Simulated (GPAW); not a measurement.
# Electron bands of RbBr

RbBr, cubic, space group Pm3̄m (No. 221), a = 4.126 Å. These bands were computed with LDA in GPAW (a plane-wave cutoff of 450 eV). Dots are the computed points. Zero is the top of the valence band.

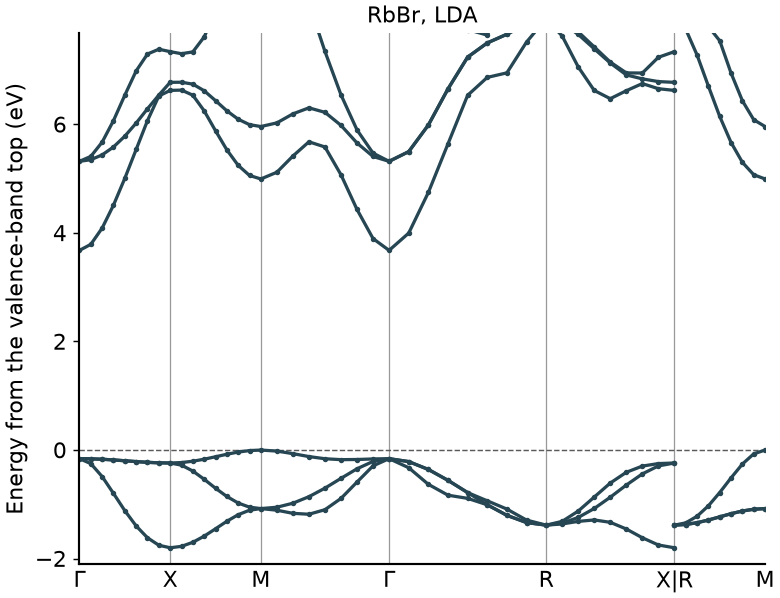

Along this path the valence-band top lies at M and the conduction-band bottom at Γ. That makes an indirect gap of 3.68 eV. Vertical transitions start at 3.84 eV, at Γ. The uppermost set of filled bands, three in number, spans 1.8 eV on these lines. Gaps from LDA tend to fall short of measured ones, often by a third or more. The run leaves out spin–orbit coupling, which splits some of these bands by up to a few tenths of an eV. This is not the usual form of RbBr, which has the space group Fm3̄m.

| point | highest filled (eV) | lowest empty (eV) | difference (eV) |
| --- | --- | --- | --- |
| Γ | −0.16 | 3.68 | 3.84 |
| X | −0.24 | 6.63 | 6.86 |
| M | 0.00 | 4.99 | 4.99 |
| R | −1.38 | 7.95 | 9.33 |

Some of these levels lie outside the frame of the plot.

Measured cost of this study's runs, whether or not they are used above (GPAW, LDA, RbBr, 2 atoms, cutoff 450 eV), all on 4 MPI ranks of Arm Neoverse V1, shared host:

| run | k-mesh | wall time |
| --- | --- | --- |
| SCF | 6×6×6 | 4.7 s |
| bands | – | 6.9 s |

Each time is that of one step. Some steps read the files of earlier runs, which need not all be listed here.
